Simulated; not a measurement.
# Phonons of PtTe₂

Moncheite (PtTe₂) in the trigonal space group P3̄m1, a = 4.092 Å and c = 5.354 Å. The plot shows phonons computed with PBE by linear response on a 3 × 3 × 2 mesh of wavevectors, at the computed lattice constants. The density of states is smoothed a little.

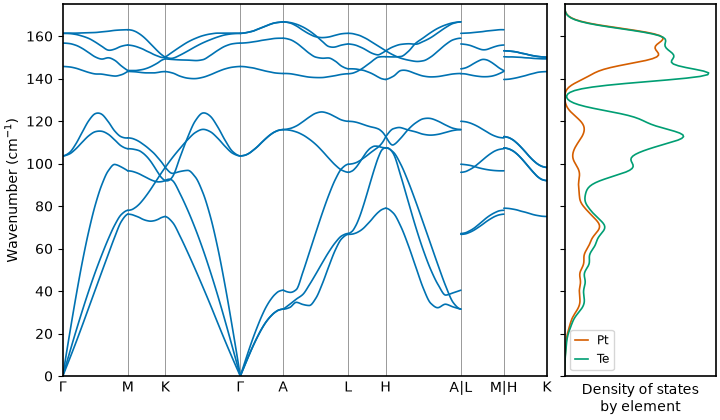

## Read from the plot

1. What do the slopes of the acoustic branches at Γ tell?
2. Which of the acoustic branches coincide along a line from Γ?
3. How many atoms does the primitive cell hold, judging by the number of branches?
4. What is the widest gap in the spectrum on these lines?

## Answers

1. Next to Γ, towards M, the slopes of the three acoustic branches are 1.6, 2.2 and 4.0 km/s; these are the speeds of sound in that direction.
2. Along Γ–A, for example, the two lowest branches coincide: they are the transverse acoustic pair, which reaches 31.5 cm⁻¹ at A.
3. Three: there are 9 branches, three for each atom.
4. It runs from 124 to 140 cm⁻¹, with five branches below it.

Its layers are held together partly by dispersion forces, which PBE leaves out, so spacings and soft modes between them are uncertain.

Cost of the run (DFPT phonons and electron-phonon coupling, PBE, Te2Pt, 3 atoms, k-mesh 9×9×6, cutoff 420 eV, q-mesh 3×3×2, dense mesh 12×12×8): 14 min of wall time on 4 threads of Arm Neoverse V2, shared host.
